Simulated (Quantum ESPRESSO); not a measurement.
# Which axis? Three views of CrSe₂

CrSe₂ in the trigonal space group P3̄m1, with a = 3.406 Å and c = 5.480 Å. Cell and atoms were relaxed with LDA in Quantum ESPRESSO.

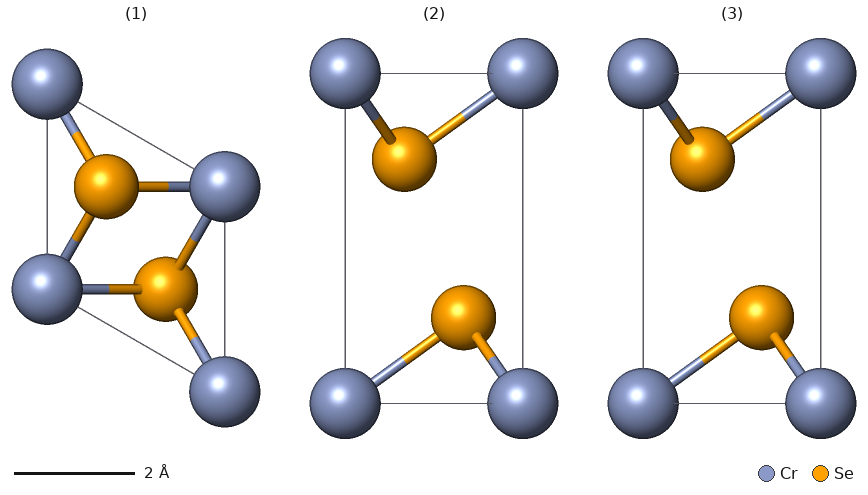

## Exercises

1. Which panel looks down c?

## Answers

1. Panel (1). Down c the outline of a hexagonal cell is a rhombus with angles of 60° and 120°, 3.41 Å on a side. The other two show rectangles of 2.95 by 5.48 Å, since a and b make an angle of 120° and so one of them is seen foreshortened.

Atoms that lie behind one another merge in such a view: the 10 balls drawn show at 6 places down a, 6 places down b and 6 places down c.

Measured cost: 5.3 min on 8 MPI ranks of Arm Neoverse V2, shared host (Quantum ESPRESSO's pw.x, cell relaxation, LDA, spin-polarised, CrSe2, 6 atoms, k-mesh 9×9×2, cutoff 612.3 eV).

[This study's Quantum ESPRESSO runs used version 7.5.]
